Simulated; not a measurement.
**Run report: ZnS, single-point calculation**

The run: single-point calculation of ZnS (P6₃mc, 12 atoms in the cell). Method and program: DFT PBEsol, scalar-relativistic, plane waves, PAW, no spin polarisation.

The structure derives from an entry of the Crystallography Open Database.

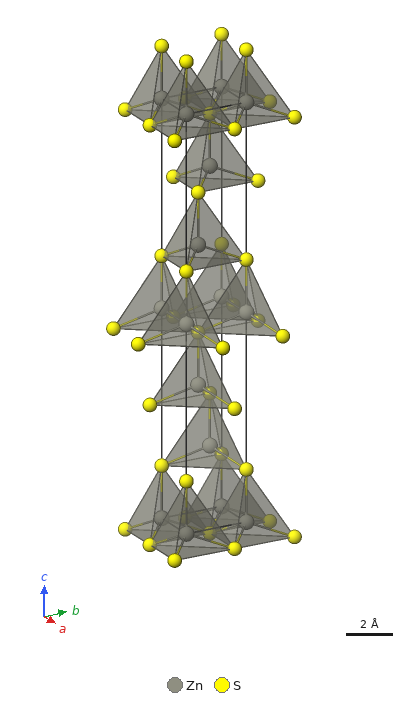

Figure 1. The input geometry (polyhedral view of the cell of the calculation, seen slightly off an axis; polyhedra are completed across the faces of the cell).

## Input file
```yaml
crystal:
  lattice:
    - [3.7852258349, 0.0, 0.0]
    - [-1.8926129174, 3.2781017321, 0.0]
    - [0.0, 0.0, 18.5748434008]
  atoms:
    - { symbol: Zn, position: [0.0, 0.0, 2.77175e-05] }
    - { symbol: Zn, position: [0.0, 0.0, 0.5000277175] }
    - { symbol: Zn, position: [0.3333333333, 0.6666666667, 0.1668215992] }
    - { symbol: Zn, position: [0.6666666667, 0.3333333333, 0.6668215992] }
    - { symbol: Zn, position: [0.6666666667, 0.3333333333, 0.333275358] }
    - { symbol: Zn, position: [0.3333333333, 0.6666666667, 0.833275358] }
    - { symbol: S, position: [0.0, 0.0, 0.1251125986] }
    - { symbol: S, position: [0.0, 0.0, 0.6251125986] }
    - { symbol: S, position: [0.3333333333, 0.6666666667, 0.2916367831] }
    - { symbol: S, position: [0.6666666667, 0.3333333333, 0.7916367831] }
    - { symbol: S, position: [0.6666666667, 0.3333333333, 0.4581259436] }
    - { symbol: S, position: [0.3333333333, 0.6666666667, 0.9581259436] }
basis:
  ecutwfc: 520.0
kpoints:
  mp_grid: { grid: [9, 9, 2] }
hamiltonian:
  xc: pbesol
scf:
  occupations: { method: gaussian, width: 0.05 }
output:
  forces: true
  stress: true
  eigenvalues: true
  write_density: true
  write_potential: true
  elf: true
  volumetric_format: npy
```

Launched with:
```bash
dft run input.yaml --threads 4 --pin off --max-ram 8192MiB --backend cpu --events-out ev --progress --plain --runs-dir out
```

## Output
```
Engine: dft, aarch64-unknown-linux-gnu
Pseudopotentials: kind: paw
Pseudopotential: Zn, paw, valence charge 12, recommended cutoff 420 eV (normal), Zn.paw
Pseudopotential: S, paw, valence charge 6, recommended cutoff 420 eV (normal), S.paw
Functional definition: PBEsol
  exchange = pbesol_x
  correlation = pbesol_c
Crystal: 12 atoms, lattice volume = 230.483 Å³
Basis set: ecut = 520 eV, 6207 PW (Γ), exchange–correlation on 60×60×288 points (8 copies of the dense FFT grid, shifted against one another)
Bands: 66, of which v1, the nominal top of the filled ones, is band 54 counted from 1 (53 counted from 0)
Symmetry: 12 space group operations
Space group: P63mc (ITA 186), of the structure as read, at distance tolerance 6.1e-5 Å
k-points: 24 of 162
Non-local potential: Zn, projectors of the file, l = 0: 2, l = 1: 2, l = 2: 3, l = 3: 1
Non-local potential: S, projectors of the file, l = 0: 2, l = 1: 2, l = 2: 2
PAW form: soft (Blöchl's): semilocal exchange-correlation on the pseudo side does not see the compensation charge
PAW frozen core: Zn, regenerated for the run's functional, and the local potential with it (the file was generated under x = pbe(κ = 0.804, μ = 0.2195149727645171), c = pbe(β = 0.06672455060314922))
PAW frozen core: S, regenerated for the run's functional, and the local potential with it (the file was generated under x = pbe(κ = 0.804, μ = 0.2195149727645171), c = pbe(β = 0.06672455060314922))
PAW one-centre angular grid: Zn, 590 points (default); XC on 64 Gauss nodes
PAW one-centre angular grid: S, 110 points (default); XC on 64 Gauss nodes
Initial density: superposition of atomic densities (neutral atoms: chi_scale 0, normalization atom), corrected by the library's trained network
Initial wavefunctions: pseudopotential atomic-orbital guess
Functional: x = pbesol(κ = 0.804, μ = 0.12345679012345678), c = pbesol(β = 0.046)
SCF iter   1: F=—  HF=-25004.674588 eV  |F-HF|=—  |Δ(HF+E_count)|=         —  Δρ=5.39e-3  dr2=8.19e-2  ethr=1.77e-3  ⟨swp⟩=10.5  Hψ=7513  notcnv=0  defer=1
preconditioner: auto → Resta (q_TF=auto, 2.404 Å⁻¹)  ε∞=6.7  [insulator: Δε(μ)=2.057 eV  Ē_g=10.645 eV  σ=0.050 eV  W_gap=1.00  n_scr=68 (ndim 8)  ℏωp=25.4 eV  f_vac=0.026  D(μ)=0.00/eV (n_scr^D=0)  ε∞_Penn≈6.7]
SCF iter   2: F=—  HF=-25004.653551 eV  |F-HF|=—  |Δ(HF+E_count)|=   2.10e-2  Δρ=2.07e-3  dr2=1.77e-2  ethr=7.58e-5  ⟨swp⟩=2.0  Hψ=3019  notcnv=0  defer=100
SCF iter   3: F=—  HF=-25004.650219 eV  |F-HF|=—  |Δ(HF+E_count)|=   3.33e-3  Δρ=1.50e-3  dr2=3.64e-3  ethr=1.64e-5  ⟨swp⟩=2.0  Hψ=2814  notcnv=0  defer=100
SCF iter   4: F=—  HF=-25004.648735 eV  |F-HF|=—  |Δ(HF+E_count)|=   1.48e-3  Δρ=4.12e-4  dr2=3.87e-4  ethr=3.37e-6  ⟨swp⟩=2.0  Hψ=2593  notcnv=0  defer=100
SCF iter   5: F=—  HF=-25004.648914 eV  |F-HF|=—  |Δ(HF+E_count)|=   1.78e-4  Δρ=8.59e-5  dr2=2.25e-5  ethr=3.58e-7  ⟨swp⟩=2.9  Hψ=2799  notcnv=0  defer=100
SCF iter   6: F=—  HF=-25004.648822 eV  |F-HF|=—  |Δ(HF+E_count)|=   9.14e-5  Δρ=3.42e-5  dr2=2.33e-6  ethr=2.08e-8  ⟨swp⟩=2.0  Hψ=2761  notcnv=0  defer=100
SCF iter   7: F=—  HF=-25004.648826 eV  |F-HF|=—  |Δ(HF+E_count)|=   3.71e-6  Δρ=1.33e-5  dr2=2.68e-7  ethr=2.16e-9  ⟨swp⟩=2.0  Hψ=2687  notcnv=0  defer=100
SCF iter   8: F=-25004.648826 eV  HF=-25004.648826 eV  |F-HF|=7.28e-11  |Δ(HF+E_count)|=   6.12e-8  Δρ=6.28e-6  dr2=6.35e-8  ethr=9.26e-11  ⟨swp⟩=14.4  Hψ=14562  notcnv=0
SCF 1 converged in 8 iterations: F = -25004.648826 eV  dr2 = 6.35e-8
  greatest PAW one-centre occupation: 0.983 electrons in one spin orbital (limit 2), on the Zn atom at site 2 (counted from 0), in its partial waves of l = 2
```

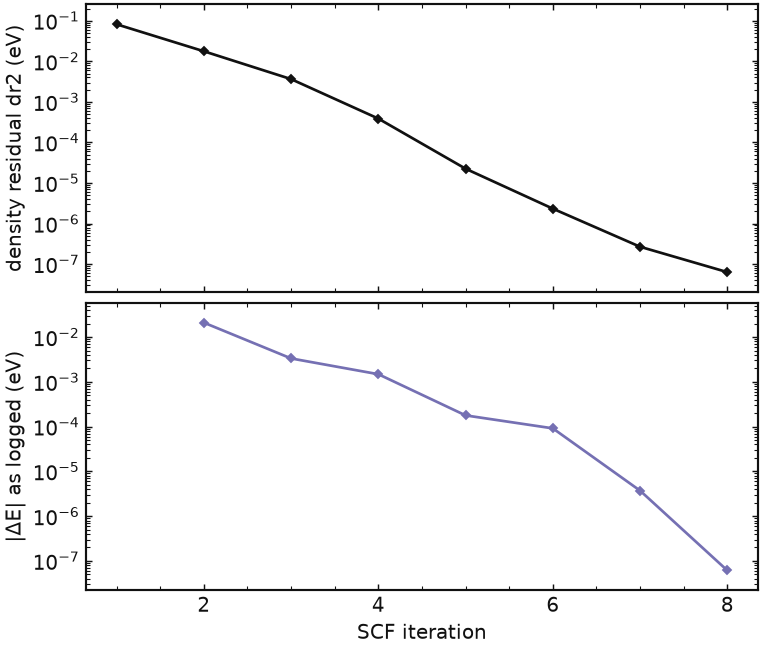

Figure 2. Convergence of the self-consistent field: density residual dr2 and size of the energy change against the SCF iteration. The residual falls at every step.

```
SCF converged after 8 iterations
Free energy (F): -25004.648826 eV
Harris-Foulkes:  -25004.648826 eV  (|F-HF|=7.28e-11)
Internal energy: -25004.648826 eV  (E = F + TS)
E sigma→0 (E₀):  -25004.648826 eV
Fermi energy:    7.100497 eV
--- Per-component energies (eV) ---
  E_band       = 43.787282
  E_kinetic    = 1431.530826
  E_local      = -12153.142878  (includes V_loc(G=0)·N_el)
  E_nonlocal   = 3865.427747
  E_hartree    = 5075.413212
  E_xc         = -1392.732685
  E_vxc        = -841.946790  (∫ρ·V_xc dr)
  E_paw        = -14251.791206  (= ΣΔE_a)
  E_vpaw       = -2408.913279  (= ΣTr[D̂ρ^β])
  E_aug_tail   = 0.000134  (compensation charges beyond the density's cutoff)
  E_ewald      = -7584.509801
  E_core_change = 5.155825  (= ΣΔE_core)
  E_smearing   = -0.000000  (= −TS)
  E_closure    = 0.000000  (closes the sum)
  Σ components = -25004.648826   (vs F -25004.648826, Δ=0.00e0)
--- Forces (eV/Å), atoms counted from 1 ---
  atom   1  Zn     0.00000000    -0.00000000     0.00006994
  atom   2  Zn    -0.00000000     0.00000000     0.00006994
  atom   3  Zn    -0.00000000     0.00000000     0.00147131
  atom   4  Zn     0.00000000    -0.00000000     0.00147131
  atom   5  Zn    -0.00000000     0.00000000     0.00112409
  atom   6  Zn     0.00000000    -0.00000000     0.00112409
  atom   7  S      0.00000000    -0.00000000    -0.00079342
  atom   8  S     -0.00000000     0.00000000    -0.00079342
  atom   9  S      0.00000000     0.00000000    -0.00143839
  atom  10  S     -0.00000000     0.00000000    -0.00143839
  atom  11  S      0.00000000    -0.00000000    -0.00042565
  atom  12  S     -0.00000000     0.00000000    -0.00042565
  max |Σ_I F_I| component: 1.58e-5 eV/Å
--- Stress (GPa, compression-positive) ---
        0.021054      -0.000000      -0.000000
        0.000000       0.021054      -0.000000
       -0.000000      -0.000000       0.017310
  P = ⅓ Tr σ = 0.0198 GPa (0.198 kbar)
--- Band table (eV; the first three rows and the last of 24) ---
  k-point 0: bands = ["-7.3098", "-7.0979", "-7.0893", "-6.6053", "-6.5953", "-6.3125", "-0.4572", "-0.4452", "-0.4408", "-0.4408", "-0.4406", "-0.4212", "-0.4212", "-0.3979", "-0.3979", "-0.3596", "-0.3596", "-0.3485", "-0.3485", "-0.3306", "-0.3306", "-0.3155", "-0.3044", "0.0676", "0.0676", "0.0706", "0.0706", "0.0837", "0.0837", "0.0900", "0.0900", "0.1124", "0.1124", "0.1228", "0.1228", "0.2838", "0.5030", "1.9982", "2.0124", "4.2668", "4.2876", "5.1208", "5.1208", "5.3259", "5.3259", "5.3313", "5.3313", "5.7799", "5.7799", "5.7914", "5.7914", "6.0143", "6.0444", "6.0444", "8.1558", "9.1919", "9.2528", "9.3111", "9.3796", "9.4729", "12.2273", "12.2559", "12.2559", "12.2942", "12.3449", "12.4907"]
  k-point 1: bands = ["-7.2536", "-7.2536", "-6.8586", "-6.8586", "-6.3929", "-6.3929", "-0.4500", "-0.4500", "-0.4335", "-0.4335", "-0.4335", "-0.4335", "-0.4165", "-0.4165", "-0.3794", "-0.3794", "-0.3794", "-0.3794", "-0.3363", "-0.3363", "-0.3363", "-0.3363", "-0.0668", "-0.0668", "0.0694", "0.0694", "0.0694", "0.0694", "0.0859", "0.0859", "0.0859", "0.0859", "0.1183", "0.1183", "0.1183", "0.1183", "1.0927", "1.0927", "3.0962", "3.0962", "5.1754", "5.1754", "5.1754", "5.1754", "5.4043", "5.4043", "5.5489", "5.5489", "5.5489", "5.5489", "5.9725", "5.9725", "5.9725", "5.9725", "8.6490", "8.6490", "9.2420", "9.2420", "9.5206", "9.5206", "12.2422", "12.2422", "12.3454", "12.3454", "12.3454", "12.3454"]
  k-point 2: bands = ["-7.2217", "-7.0164", "-7.0079", "-6.5425", "-6.5324", "-6.2632", "-0.4680", "-0.4618", "-0.4437", "-0.4283", "-0.4232", "-0.4017", "-0.3914", "-0.3827", "-0.3785", "-0.3672", "-0.3592", "-0.3358", "-0.3279", "-0.3247", "-0.3043", "-0.2925", "-0.2765", "0.0514", "0.0528", "0.0583", "0.0692", "0.0729", "0.0802", "0.0843", "0.0974", "0.1025", "0.1166", "0.1228", "0.1268", "0.3289", "0.6328", "2.0427", "2.0557", "4.0870", "4.1119", "4.4691", "4.7389", "4.7517", "4.9113", "5.1406", "5.1433", "5.2126", "5.3340", "5.4317", "5.6448", "5.6536", "5.9050", "5.9365", "8.8406", "9.7210", "9.8136", "9.8553", "9.8996", "10.0724", "11.6592", "11.6947", "12.0023", "12.3787", "12.4830", "12.5235"]
  k-point 23: bands = ["-6.0696", "-6.0696", "-6.0605", "-6.0605", "-6.0481", "-6.0481", "-0.3665", "-0.3665", "-0.3356", "-0.3356", "-0.2833", "-0.2833", "-0.2226", "-0.2226", "-0.2005", "-0.2005", "-0.1700", "-0.1700", "-0.0259", "-0.0259", "0.0173", "0.0173", "0.0184", "0.0184", "0.0570", "0.0570", "0.0834", "0.0834", "0.0933", "0.0933", "0.3541", "0.3541", "0.3976", "0.3976", "0.4151", "0.4151", "1.1571", "1.1571", "1.2190", "1.2190", "1.4014", "1.4014", "2.4966", "2.4966", "2.8701", "2.8701", "3.2223", "3.2223", "4.0434", "4.0434", "4.2519", "4.2519", "4.4059", "4.4059", "10.5601", "10.5601", "10.6661", "10.6661", "10.8135", "10.8135", "12.1033", "12.1033", "12.4008", "12.4008", "12.8021", "12.8021"]
```

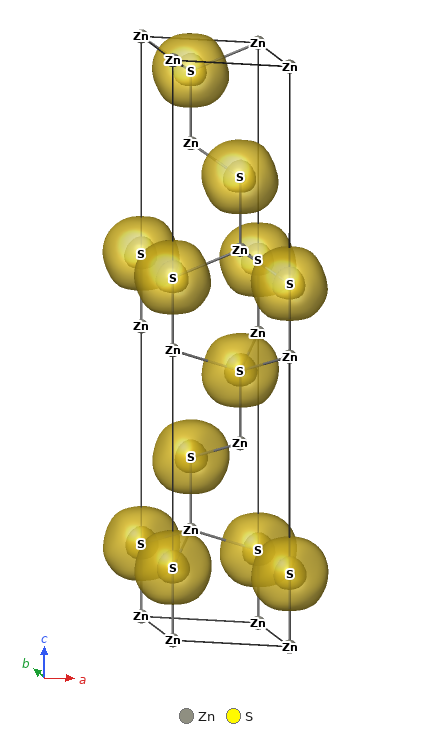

Figure 3. Isosurface of the ELF at 0.65 (yellow), seen slightly off an axis. Only the valence region is drawn (cores and ρ < 0.01 e/Å³ removed). Sticks mark near contacts. The outline is the cell set on symmetry axes. Along the contacts the grid gives the following. Zn–S (2.32 Å): the ELF is about 0.55 at the midpoint. Core electrons are frozen (PAW), so the fields are smoothed inside the atomic spheres.

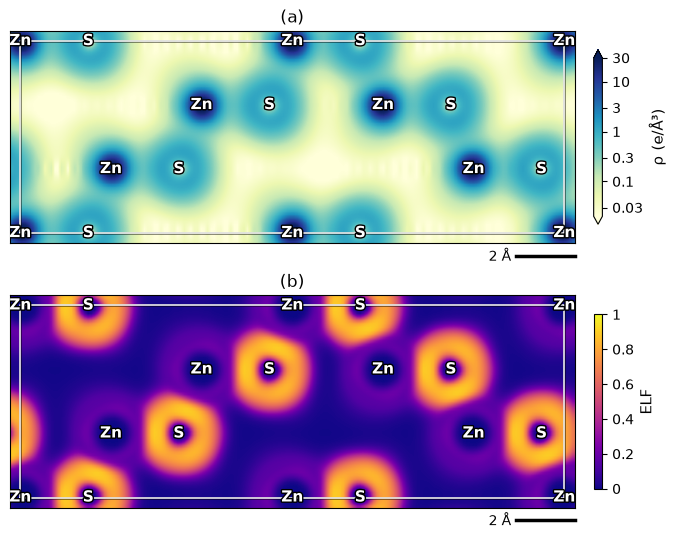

Figure 4. (a) valence pseudo-density; (b) ELF on the (110) plane of the conventional cell. The plane passes through Zn and S nuclei. Zn–S (2.32 Å): ρ is about 0.53 e/Å³ halfway; the ELF is about 0.55 at the midpoint. The density dies away to nearly zero in the voids.

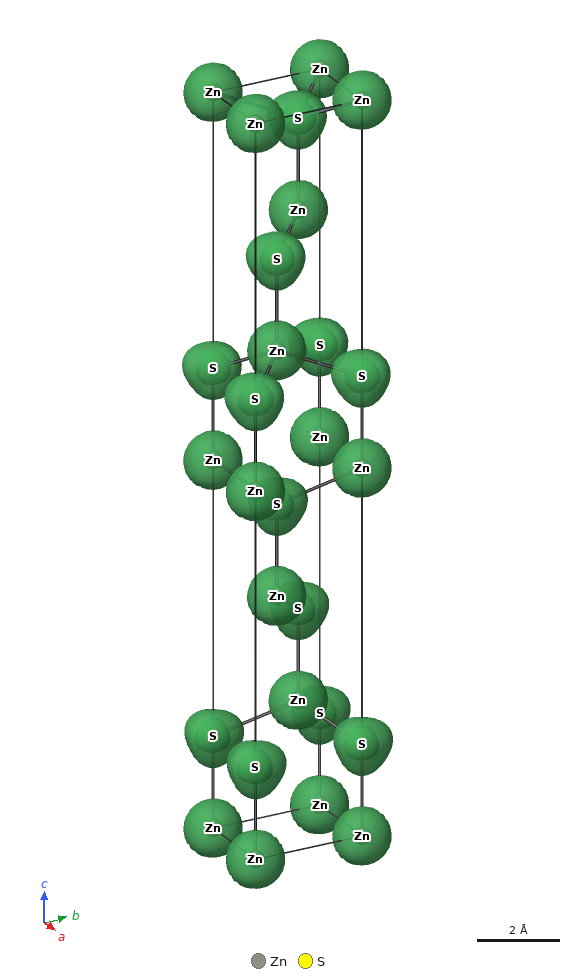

Figure 5. Isosurface of the valence electron density at 1 e/Å³ (green), seen slightly off an axis. Sticks mark near contacts. The outline is the cell set on symmetry axes. At this value the density breaks into separate islands; it holds about 55 % of the electrons treated as valence. It is pinched off along the Zn–S (2.32 Å) contacts. On the grid the lowest density along these lines, outside the cores, is 0.49 e/Å³ (Zn–S, 2.32 Å).

## Summary

| quantity | value |
| --- | --- |
| outcome | converged |
| space group (tolerance 0.01 Å) | P6₃mc (186) |
| electrons treated | 108 |
| free energy | −25004.6488 eV |
| Fermi energy | 7.100 eV |
| gap on the k-point mesh | 2.11 eV |
| pressure | 0.02 GPa |
| largest force (length of the vector) | 0.001 eV/Å |
| hardware | 4 threads of Arm Neoverse V1, 24 GiB of memory available, shared host |
| wall time | 20 s (CPU time 80 s) |
| peak memory | 0.96 GiB |
